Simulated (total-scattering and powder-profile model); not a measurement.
# Reading crystallite size from peak widths: Ba₃NaN

Ba₃NaN in the hexagonal space group P6₃/mmc, with a = 8.543 Å and c = 6.986 Å (computed by DFT). The lines were simulated for Mo Kα₁ and Kα₂ radiation with everything equal but the crystallites: large ones, ones of 30 nm and 20 nm, and ones with a microstrain of 0.4 %. The left panel shows the shape that the simulation gives one line, without its neighbours; the right one shows the widths of all lines. All widths are those of the Kα₁ line alone; the Kα₂ line beside it widens the peak that is measured.

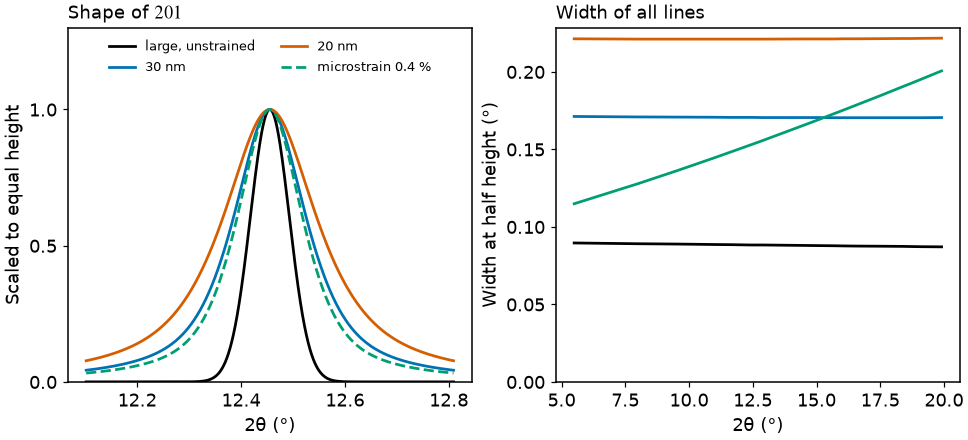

(201) at 12.5° is 0.088° wide for large, unstrained crystallites, which is the instrument's share, and 0.221° for crystallites of 20 nm. Scherrer's formula D = 0.9λ/(β cos θ), with the difference of 0.133° as β, gives 28 nm against the 20 nm put in; the two widths don't simply add, since the instrument's part is Gaussian and that of the size Lorentzian. Microstrain, a spread of the lattice constants, broadens lines by 4ε tan θ and so acts most at high angles (0.115° to 0.201° wide over this range at 0.4 %), while the size broadens them by 1/cos θ, nearly evenly at low angles. That difference tells the two apart. Whether Ba₃NaN takes this structure at room conditions isn't tested here.
